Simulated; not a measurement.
# Charge state 0 of V_N-Sr_Al in AlN (P6_3mc), part 2 of 2

Aim: the structure, spin and electronic states of V_N-Sr_Al in AlN (P6_3mc) with charge 0. The model is a cell of 72 host atoms with 1 site emptied and Sr put on another atom's site.

Plane-wave PAW DFT, r2SCAN; relaxation and single points of a defect supercell.

So far: Starting point; Relaxation, r2SCAN.

### 2. Relaxation, r2SCAN (continued)

Level of this step: plane-wave PAW DFT, r2SCAN; relaxation of all atoms of a defect supercell; PAW set soft_1.

The steps of the relaxation:

```tsv
step	energy less that of the first step (eV)	largest force component (eV/Å)
1	0.0000	13.0998
2	-5.7702	4.7548
3	-7.9489	0.6617
4	-7.9617	0.5274
5	-8.0875	0.2176
6	-8.0975	0.0685
7	-8.0985	0.0232
8	-8.0986	0.0138
```

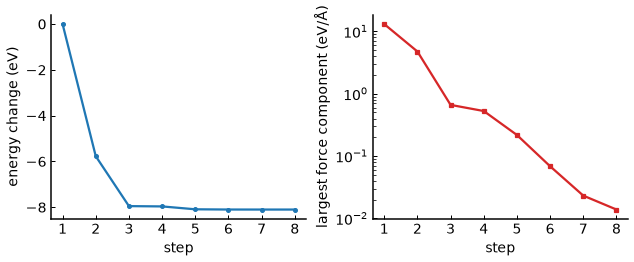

Energy and largest force along the relaxation.

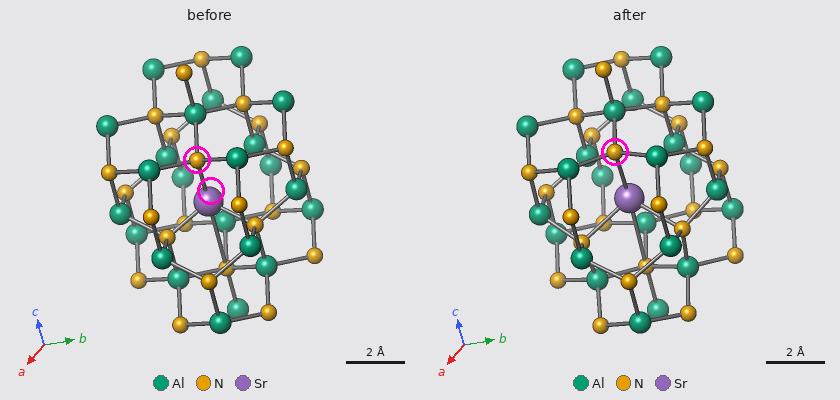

Before and after: the atoms that start within 5 Å of the centre. N63, which moves most, is ringed if it is among them. A ring with no atom in it marks the empty centre.

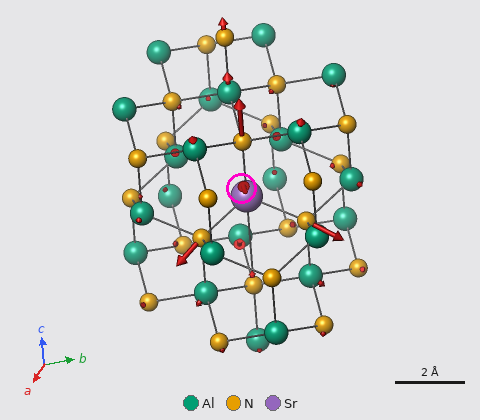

Displacements in the relaxation from the typed sites near the centre, exaggerated, the mean shift taken out; the longest in the cell stands for 0.38 Å. A ring marks the centre wherever it is empty.

The atoms that moved most (Å, from the sites as typed, ahead of the random displacement, the mean shift of all atoms taken out):

```tsv
atom	dx	dy	dz	length
N63	0.007	0.002	0.377	0.377
N66	0.010	0.274	-0.116	0.298
N58	0.223	-0.116	-0.108	0.273
Sr57	-0.195	-0.094	-0.050	0.223
Al33	-0.067	-0.040	-0.138	0.159
Al36	-0.005	-0.004	0.120	0.120
N38	-0.040	-0.021	0.102	0.111
N70	0.001	0.043	0.075	0.087
```

The largest force component ends at 0.0139 eV/Å, within the tolerance of 0.02 eV/Å. The energy fell by 8.10 eV, counted from the randomly displaced start.

Neighbours of the ideal centre at the end:

```tsv
atom	distance (Å)
Sr57	0.720
Al34	2.441
Al26	2.444
Al33	2.534
N58	2.645
N66	2.667
N63	2.720
N59	2.867
```

### 3. Levels and charges at this geometry

The relaxed structure is kept and the sampling changed to a 2×2×2 shifted mesh. This run also reports how far each state near the gap is spread.

The sampling is now a 2×2×2 shifted mesh.

Contents of q0.point/input.yaml:

```yaml
crystal:
  checkpoint: "../q0.relax.run"
  host: checkpoint
basis:
  ecutwfc: 500
  xc_grid: 2
hamiltonian:
  xc: r2scan
  pseudopotentials: { kind: paw, paw: { folder: soft_1 } }
kpoints:
  mp_grid: { grid: [2, 2, 2], shift: [0.5, 0.5, 0.5] }
scf:
  occupations: { method: fermi_dirac, width: 0.01 }
  max_iter: 60
output:
  forces: true
  eigenvalues: true
  charged_corrections:
    epsilon: [4.49, 4.49, 4.72]
    static_epsilon: [8.15, 8.15, 9.65]
    defect_position: [0.666667, 0.5, 0.47]
  eigenstates: { localisation: true }
  populations: true
  band_densities: [{ bands: [v1, v1] }, { bands: [c1, c1] }]
  write_density: true
  write_potential: true
  volumetric_format: npy
checkpoint:
  read: "../q0.relax.run"
  write: "../q0.point.run"
  compress: false
  write_wavefunctions: false
  write_every: 100000
```

Run with:

```
dft run input.yaml --threads 4 --pin off --max-ram 15073MiB --backend cpu --events-out ev --progress --plain --runs-dir out
```

Numbers of over 12 decimals in the logs are rounded to 6 here.

Output:

```text
[...]
crystal.checkpoint: the structure is that of <dir>, a `relax` run, at its step 8: its result, under r2scan at a charge of 0 e; 71 atoms read, 0 with a starting moment; crystal.structure_sha256 for this input is
[...]
Crystal: 71 atoms, lattice volume = 748.907 Å³
Basis set: ecut = 500 eV, 18913 PW (Γ), exchange–correlation on 144×144×150 points (8 copies of the dense FFT grid, shifted against one another)
Bands: 216, of which v1, the nominal top of the filled ones, is band 145 counted from 1 (144 counted from 0)
Symmetry: 1 space group operations
[...]
k-points: 4 of 8 (time reversal used)
[...]
SCF iter   6: F=-36047.323046 eV  HF=-36047.323046 eV  |F-HF|=1.09e-8  |Δ(HF+E_count)|=   1.92e-7  Δρ=2.89e-6  dr2=4.56e-8  dr2_τ=5.37e-9  ethr=3.45e-11  ⟨swp⟩=13.5  Hψ=6703  notcnv=0
SCF 1 converged in 6 iterations: F = -36047.323046 eV  dr2 = 4.56e-8
[...]
SCF converged after 6 iterations
Free energy (F): -36047.323046 eV
[...]
Internal energy: -36047.323046 eV  (E = F + TS)
E sigma→0 (E₀):  -36047.323046 eV
Fermi energy:    9.841669 eV
[...]
--- Forces (eV/Å), atoms counted from 1 ---
  atom   1  Al     0.02555789    -0.01540581    -0.03049176
  atom   2  Al    -0.03540815     0.02459827    -0.01877044
  [... 23 atoms left out ...]
  atom  26  Al     0.03887327     0.02333256     0.01356207
  [... 6 atoms left out ...]
  atom  33  Al     0.03684578    -0.00391936    -0.03635372
  atom  34  Al    -0.03356015     0.04802179    -0.01120315
  [... 1 atom left out ...]
  atom  36  Al     0.04212792    -0.00557801    -0.01380520
  [... 2 atoms left out ...]
  atom  39  N     -0.03362537     0.01440592     0.00676848
  [... 17 atoms left out ...]
  atom  57  Sr     0.00990752    -0.04411677     0.03411581
  atom  58  N      0.08879899    -0.04874009     0.00603426
  atom  59  N     -0.03545852     0.01099770    -0.00161438
  [... 3 atoms left out ...]
  atom  63  N     -0.04464031     0.02842457     0.08271593
  [... 2 atoms left out ...]
  atom  66  N      0.03848039     0.01703243     0.01282514
  [... 5 atoms left out ...]
  max |Σ_I F_I| component: 1.45e-2 eV/Å
--- Band table (eV) ---
[...]
[... further k-points left out ...]
--- Löwdin populations: 71 sites ---
  site symbol       q [e]
     0     Al      1.8516
     1     Al      1.8427
  [... 23 atoms left out ...]
    25     Al      2.1872
  [... 6 atoms left out ...]
    32     Al      2.1150
    33     Al      2.1923
  [... 1 atom left out ...]
    35     Al      1.9200
  [... 2 atoms left out ...]
    38      N      6.0484
  [... 17 atoms left out ...]
    56     Sr      8.1065
    57      N      6.1991
    58      N      6.0498
  [... 3 atoms left out ...]
    62      N      6.1788
  [... 2 atoms left out ...]
    65      N      6.1994
  [... 5 atoms left out ...]
  spilling = 0.009226 (of n_electrons = 290.000000)
--- Band densities, each state counted as filled ---
  window                                       electrons  max residual (eV)  cut levels
  bands: [v1, v1]                               2.000000             1.0e-9           0
  bands: [c1, c1]                               2.000000             1.2e-4           0
```

Elapsed: 84 s, on 4 threads of Arm Neoverse V2, shared host; peak memory 3.9 GiB; 5.5 min of CPU time.

Under r2SCAN at a 2×2×2 shifted mesh the largest force component on this structure is 0.09 eV/Å.

From eigenstates.tsv, first k-point; energies on the run's zero. The participation number counts the atoms that a state is spread over, of 71; bands count from 0.

```tsv
spin	band	energy (eV)	occupation	participation	largest share on	share
both	139	6.703	2.00	35.5	N66	0.06
both	140	6.758	2.00	30.2	N58	0.09
both	141	7.131	2.00	8.1	N66	0.27
both	142	7.423	2.00	4.3	N63	0.46
both	143	7.575	2.00	6.0	N58	0.30
both	144	8.235	2.00	11.1	Al34	0.16
both	145	11.459	0.00	11.6	Al33	0.18
both	146	11.568	0.00	10.0	Al34	0.17
both	147	12.949	0.00	50.4	Sr57	0.06
both	148	12.995	0.00	59.8	Sr57	0.05
both	149	13.095	0.00	54.6	Sr57	0.06
```

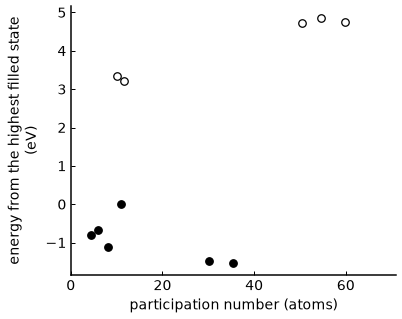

States next to the filling edge at the first k-point: energy against spread. Filled marks are occupied, open marks empty.

Under r2SCAN at the first k-point of a 2×2×2 shifted mesh, the highest filled state is spread over 11 of 71 atoms, and the lowest empty one, 3.22 eV above it, is spread over 12 of 71 atoms.

Valence electrons by atom (Löwdin), nearest atoms first, with the excess over far atoms of the same element, which can also hold differences between inequivalent host sites (the log counts sites from 0):

```tsv
atom	distance from the centre (Å)	electrons	excess
Sr57	0.72	8.107	-
Al34	2.44	2.192	0.331
Al26	2.44	2.187	0.326
Al33	2.53	2.115	0.253
N58	2.65	6.199	0.126
N66	2.67	6.199	0.127
N63	2.72	6.179	0.106
N59	2.87	6.050	-0.023
```

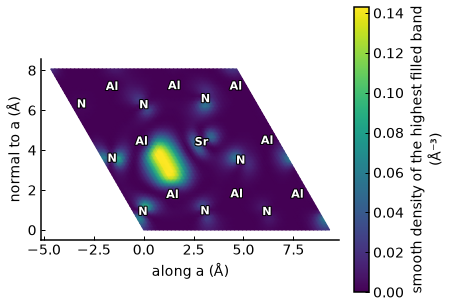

Smooth density of the highest filled band in the ab plane at fractional z = 0.470, through the centre, with atoms of Al and N and Sr within 0.45 Å of it.

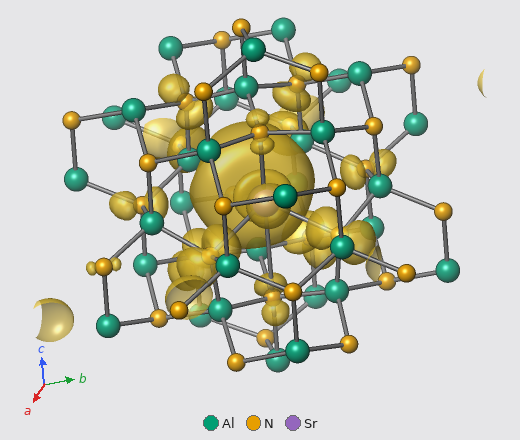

Surface of smooth density of the highest filled band = 0.014 Å⁻³, which holds about 70 % of the integral of its size. Atoms within 5.5 Å of the centre are drawn.

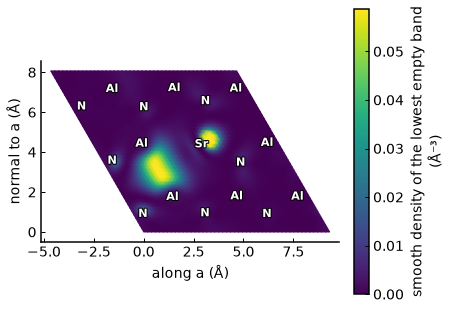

Smooth density of the lowest empty band in the ab plane at fractional z = 0.470, through the centre, with atoms of Al and N and Sr within 0.45 Å of it.

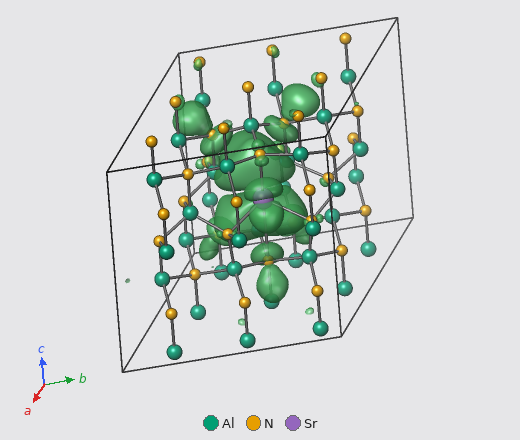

Surface of smooth density of the lowest empty band = 0.0094 Å⁻³, which holds about 70 % of the integral of its size.

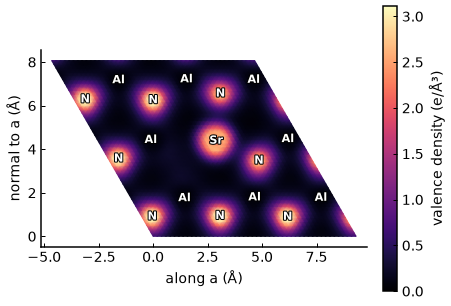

Valence density in the ab plane at fractional z = 0.470, through the centre, with atoms of Al and N and Sr within 0.45 Å of it. It is the smooth field of the valence electrons, not physical close to the nuclei.

From the caveats of place-levels on the r2SCAN run of this state at a 2×2×2 shifted mesh, each cut to its opening words:

- charge 0: the far atoms show a dipole or second moment of the defect's charge, for which the correction takes or leaves out 0.08 eV: further moments aren't read, and the [...]

### 4. What came out

| Property | Result |
| --- | --- |
| charge | 0 |
| total moment | none, the run has no spin polarisation |
| energy gained in the first finished relaxation of this state as set up | 8.10 eV, from the randomly displaced start |
| largest displacement from the ideal sites | 0.38 Å |
| atoms nearest to the centre | Sr 0.72, Al 2.44, Al 2.44, Al 2.53, N 2.65, N 2.67, N 2.72 Å |
| highest filled state at the first k-point | spread over 11 of 71 atoms |
| lowest empty state at the first k-point | 3.22 eV above it, spread over 12 of 71 atoms |

What this shows: At charge 0 the cell relaxes by 8.10 eV from its start (a figure that depends in part on that start) in its first finished relaxation; after the last one (r2SCAN) atoms stand up to 0.38 Å from the ideal sites; at the first k-point the highest filled state is spread over 11 of 71 atoms and the lowest empty one lies 3.22 eV above it. place-levels (r2SCAN) holds charge 0 at 0 μB (lowest) and 2 μB (1.80 eV over the lowest), and puts (+1/0) at 1.84 eV and (0/−1) at 4.08 eV above the valence top, with a gap of 4.88 eV. The energy fell by 8.099 eV from the randomly displaced start; against the sites as typed, N63 ends farthest off, by 0.38 Å, once the mean shift is taken out. Limits: r2SCAN makes the gap too small and tends to spread out bound carriers.

[Logs are printed without paths, hosts, clocks, repeated set-up lines and the standing remarks that a program may print on its own settings, such as how far it seeks lower states.]

[Hosts, paths, dates, database ids (printed as entryN), source tags and the programs' standing remarks are cut or masked in the printed files.]

[A defect's name tells the site on which it was built; relaxed atoms can leave that site.]

[For some hosts the program warned that the k-mesh of the response run may be too coarse for force constants and the static dielectric constant; such warnings are not shown here.]
